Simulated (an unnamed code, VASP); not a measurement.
## LiMoO2: VASP beside the unnamed code

Aim: how closely do two programs agree when they are given the same cell, functional and k mesh? The cell is taken from a series of runs on this material, whose earlier steps may have relaxed or scaled it; both programs get it as it stands.

Method: plane waves, with VASP 6.6.1 beside it; single point at LDA, in the unnamed code.

## 1. The structure

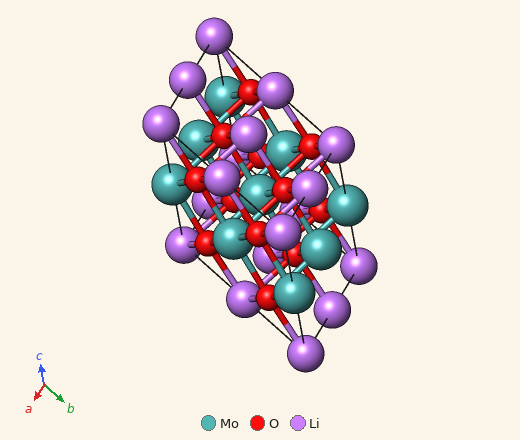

The starting structure, seen slightly off an axis (molybdenum teal, oxygen red, lithium purple). Some periodic images of atoms are drawn too.

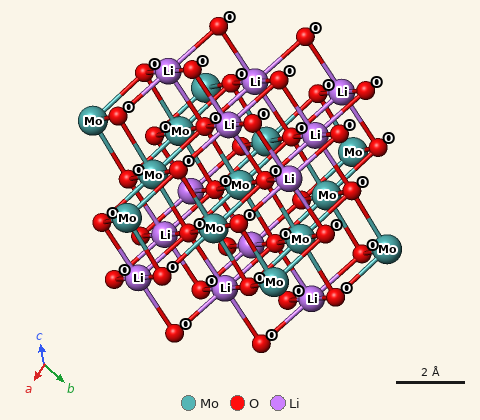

The atoms within 5 Å of the centre.

## 2. The unnamed code: single point, LDA

The unnamed code runs on its default PAW (the set named soft_2) files.

A single point gives forces, pressure and levels at one fixed geometry, so differences don't come from the geometry; what else differs is listed under the comparison.

The input, input.yaml:

```yaml
crystal:
  lattice:
    - [5.5385403152, 0.0, 0.0]
    - [2.7692701576, -4.796516613, 0.0]
    - [2.7692701576, 1.598838871, -5.349834149]
  atoms:
    - { symbol: Mo, position: [0.0, 0.5, 0.0] }
    - { symbol: Mo, position: [0.0, 0.0, 0.0] }
    - { symbol: Mo, position: [0.5, 0.5, 0.0] }
    - { symbol: Mo, position: [0.5, 0.0, 0.0] }
    - { symbol: O, position: [0.50721358, 0.74639321, 0.73917963] }
    - { symbol: O, position: [0.50721358, 0.24639321, 0.73917963] }
    - { symbol: O, position: [0.00721358, 0.74639321, 0.73917963] }
    - { symbol: O, position: [0.00721358, 0.24639321, 0.73917963] }
    - { symbol: O, position: [0.49278642, 0.25360679, 0.26082037] }
    - { symbol: O, position: [0.49278642, 0.75360679, 0.26082037] }
    - { symbol: O, position: [0.99278642, 0.25360679, 0.26082037] }
    - { symbol: O, position: [0.99278642, 0.75360679, 0.26082037] }
    - { symbol: Li, position: [0.0, 0.0, 0.5] }
    - { symbol: Li, position: [0.0, 0.5, 0.5] }
    - { symbol: Li, position: [0.5, 0.0, 0.5] }
    - { symbol: Li, position: [0.5, 0.5, 0.5] }
hamiltonian:
  xc: lda
  pseudopotentials: { kind: paw }
kpoints:
  mp_grid: { grid: [3, 3, 2] }
scf:
  occupations: { method: gaussian, width: 0.05 }
  n_extra_bands: 8
output:
  forces: true
  stress: true
  eigenvalues: true
  write_density: true
  write_potential: true
  elf: true
  volumetric_format: npy
```

On the command line:

```sh
> dft run input.yaml --threads 4 --pin off --max-ram 9216MiB --backend cpu --events-out ev --progress --plain --runs-dir out
```

Numbers of over 12 decimals in the logs are rounded to 6 here.

The program printed:

```text
Warning: crystal.symmetry: narrowed to the stabiliser of the k-point mesh — unitary ops 48 → 16; excluded 32 operations that carry a point of the 3×3×2 mesh (shift [0, 0, 0]) off the mesh (the run samples exactly the mesh kpoints.mp_grid names, as under crystal.symmetry.detect: false, and its converged state has the mesh's symmetry, not the crystal's; ε∞, the Born charges and the force constants of a linear response (`dielectric:` by the response, `phonons.method: dfpt`) are averaged over those of the crystal's operations that the state keeps within a tolerance, where `mesh_tensors`, `unaveraged_element` or `gamma_mean_max_change_ev_ang2` stands beside them; [rest of the remark cut]
scf.n_extra_bands = 8 over 58 filled bands (N_el = 116.0): the run solves 66 bands
Engine: dft, x86_64-unknown-linux-gnu
Pseudopotentials: kind: paw
Pseudopotential: Mo, paw, valence charge 14, recommended cutoff 420 eV (normal), Mo.paw
Pseudopotential: O, paw, valence charge 6, recommended cutoff 420 eV (normal), O.paw
Pseudopotential: Li, paw, valence charge 3, recommended cutoff 420 eV (normal), Li.paw
Functional definition: SPW92
  exchange = slater_x
  correlation = pw_c
Crystal: 16 atoms, lattice volume = 142.122 Å³
Basis set: ecut = 420 eV, 2819 PW (Γ)
Bands: 66, of which v1, the nominal top of the filled ones, is band 58 counted from 1 (57 counted from 0)
Symmetry: 16 space group operations
k-points: 8 of 18
Non-local potential: Mo, projectors of the file, l = 0: 3, l = 1: 2, l = 2: 2, l = 3: 1
Non-local potential: O, projectors of the file, l = 0: 2, l = 1: 2, l = 2: 1
Non-local potential: Li, projectors of the file, l = 0: 3, l = 1: 2, l = 2: 1
PAW form: soft (Blöchl's): semilocal exchange-correlation on the pseudo side does not see the compensation charge
PAW frozen core: Mo, regenerated for the run's functional, and the local potential with it (the file was generated under x = pbe(κ = 0.804, μ = 0.219515), c = pbe(β = 0.066725))
PAW frozen core: O, regenerated for the run's functional, and the local potential with it (the file was generated under x = pbe(κ = 0.804, μ = 0.219515), c = pbe(β = 0.066725))
PAW one-centre angular grid: Mo, 590 points (default); XC on 64 Gauss nodes
PAW one-centre angular grid: O, 110 points (default); XC on 64 Gauss nodes
PAW one-centre angular grid: Li, 110 points (default); XC on 64 Gauss nodes
Initial density: superposition of atomic densities (neutral atoms: chi_scale 0, normalization atom), corrected by the library's trained network
Initial wavefunctions: pseudopotential atomic-orbital guess
Functional: x = slater, c = lda
SCF iter   1: F=—  HF=-24632.038463 eV  |F-HF|=—  |Δ(HF+E_count)|=         —  Δρ=1.48e-2  dr2=3.94e-1  ethr=1.77e-3  ⟨swp⟩=6.0  Hψ=1902  notcnv=0
preconditioner: auto → Kerker (q_TF=auto, 2.637 Å⁻¹)  [metal: Δε(μ)=0.012 eV  Ē_g=9.819 eV  σ=0.050 eV  W_gap=0.14  n_scr=46 (ndim 8)  ℏωp=27.2 eV  f_vac=0.000  D(μ)=12.28/eV (n_scr^D=144)]
SCF iter   2: F=—  HF=-24631.954968 eV  |F-HF|=—  |Δ(HF+E_count)|=   8.35e-2  Δρ=7.80e-3  dr2=1.89e-1  ethr=3.39e-4  ⟨swp⟩=2.0  Hψ=664  notcnv=0  defer=20
SCF iter   3: F=—  HF=-24631.905649 eV  |F-HF|=—  |Δ(HF+E_count)|=   4.93e-2  Δρ=2.16e-3  dr2=3.02e-2  ethr=1.63e-4  ⟨swp⟩=2.0  Hψ=782  notcnv=0  defer=20
SCF iter   4: F=—  HF=-24631.896959 eV  |F-HF|=—  |Δ(HF+E_count)|=   8.69e-3  Δρ=1.08e-3  dr2=3.42e-3  ethr=2.60e-5  ⟨swp⟩=2.0  Hψ=743  notcnv=0  defer=20
SCF iter   5: F=—  HF=-24631.896155 eV  |F-HF|=—  |Δ(HF+E_count)|=   8.03e-4  Δρ=3.09e-4  dr2=1.54e-4  ethr=2.95e-6  ⟨swp⟩=2.0  Hψ=711  notcnv=0  defer=20
SCF iter   6: F=—  HF=-24631.896109 eV  |F-HF|=—  |Δ(HF+E_count)|=   4.61e-5  Δρ=7.00e-5  dr2=7.24e-6  ethr=1.32e-7  ⟨swp⟩=2.0  Hψ=933  notcnv=0  defer=20
SCF iter   7: F=—  HF=-24631.896211 eV  |F-HF|=—  |Δ(HF+E_count)|=   1.01e-4  Δρ=1.38e-5  dr2=2.11e-7  ethr=6.24e-9  ⟨swp⟩=2.0  Hψ=731  notcnv=0  defer=20
SCF iter   8: F=-24631.896211 eV  HF=-24631.896211 eV  |F-HF|=1.32e-9  |Δ(HF+E_count)|=   1.04e-8  Δρ=2.42e-6  dr2=5.60e-9  ethr=8.62e-11  ⟨swp⟩=11.8  Hψ=3377  notcnv=0
SCF 1 converged in 8 iterations: F = -24631.896211 eV  dr2 = 5.60e-9
  greatest PAW one-centre occupation: 1.000 electrons in one spin orbital (limit 2), on the Li atom at site 15 (counted from 0), in its partial waves of l = 0
SCF converged after 8 iterations
Free energy (F): -24631.896211 eV
Harris-Foulkes:  -24631.896211 eV  (|F-HF|=1.32e-9)
Internal energy: -24631.880017 eV  (E = F + TS)
E sigma→0 (E₀):  -24631.888114 eV
Entropy (-TS):   -0.016194 eV (-1.012 meV/atom)
Fermi energy:    14.067555 eV
--- Per-component energies (eV) ---
  E_band       = -687.262136
  E_kinetic    = 3261.027619
  E_local      = -7275.965284  (includes V_loc(G=0)·N_el)
  E_nonlocal   = 857.197730
  E_hartree    = 2560.997448
  E_xc         = -1358.210007
  E_vxc        = -1723.882627  (∫ρ·V_xc dr)
  E_paw        = -13607.367280  (= ΣΔE_a)
  E_vpaw       = -927.655250  (= ΣTr[D̂ρ^β])
  E_aug_tail   = 0.020115  (compensation charges beyond the density's cutoff)
  E_ewald      = -9072.246995
  E_core_change = 2.666637  (= ΣΔE_core)
  E_smearing   = -0.016194  (= −TS)
  E_closure    = -0.000000  (closes the sum)
  Σ components = -24631.896211   (vs F -24631.896211, Δ=0.00e0)
--- Forces (eV/Å), atoms counted from 1 ---
  atom   1  Mo     0.00000000    -0.00000000     0.00000000
  atom   2  Mo     0.00000000     0.00000000     0.00000000
  atom   3  Mo     0.00000000    -0.00000000     0.00000000
  atom   4  Mo     0.00000000    -0.00000000     0.00000000
  atom   5  O      0.00224698     0.00129729    -0.43163641
  atom   6  O      0.00224698     0.00129729    -0.43163641
  atom   7  O      0.00224698     0.00129729    -0.43163641
  atom   8  O      0.00224698     0.00129729    -0.43163641
  atom   9  O     -0.00224698    -0.00129729     0.43163641
  atom  10  O     -0.00224698    -0.00129729     0.43163641
  atom  11  O     -0.00224698    -0.00129729     0.43163641
  atom  12  O     -0.00224698    -0.00129729     0.43163641
  atom  13  Li     0.00000000    -0.00000000     0.00000000
  atom  14  Li     0.00000000     0.00000000    -0.00000000
  atom  15  Li    -0.00000000    -0.00000000     0.00000000
  atom  16  Li    -0.00000000    -0.00000000    -0.00000000
  max |Σ_I F_I| component: 1.11e-16 eV/Å
--- Stress (GPa, compression-positive) ---
      -10.047843      -0.066804       0.019635
       -0.066804      -9.970705       0.011337
        0.019635       0.011336      -9.436231
  P = ⅓ Tr σ = -9.8183 GPa (-98.183 kbar)
--- Band table (eV; the first three rows and the last of 8) ---
  k-point 0: bands = [... 54 lower, 11.0399, 12.0952, 13.4064, 13.4072, 16.6578, 16.6581, 16.7001, 16.7001, ... 4 higher]
  k-point 1: bands = [... 54 lower, 11.0741, 12.7875, 13.4423, 13.4431, 16.6364, 16.6368, 16.6622, 16.6622, ... 4 higher]
  k-point 2: bands = [... 54 lower, 12.1994, 12.3426, 13.2890, 14.0712, 14.5890, 14.5894, 14.8995, 15.6103, ... 4 higher]
  k-point 7: bands = [... 54 lower, 12.7581, 12.9289, 12.9900, 12.9900, 13.9538, 13.9938, 15.5501, 15.7473, ... 4 higher]
```

Run time: 1.1 s. Hardware: 4 threads of Intel Xeon 6975P-C (Granite Rapids), shared host; peak memory 0.62 GiB.

The run ends at a pressure of -9.82 GPa, with forces up to 0.43 eV/Å.

(Continued in part 2 of 2.)

[Lines on the potential files, build, host, timing and source positions are cut from VASP's logs without a mark.]

[Logs are printed without paths, hosts, clocks, repeated set-up lines and the standing remarks that a program may print on its own settings, such as how far it seeks lower states.]

[Hosts, paths, dates, database ids (printed as entryN), source tags and the programs' standing remarks are cut or masked in the printed files.]
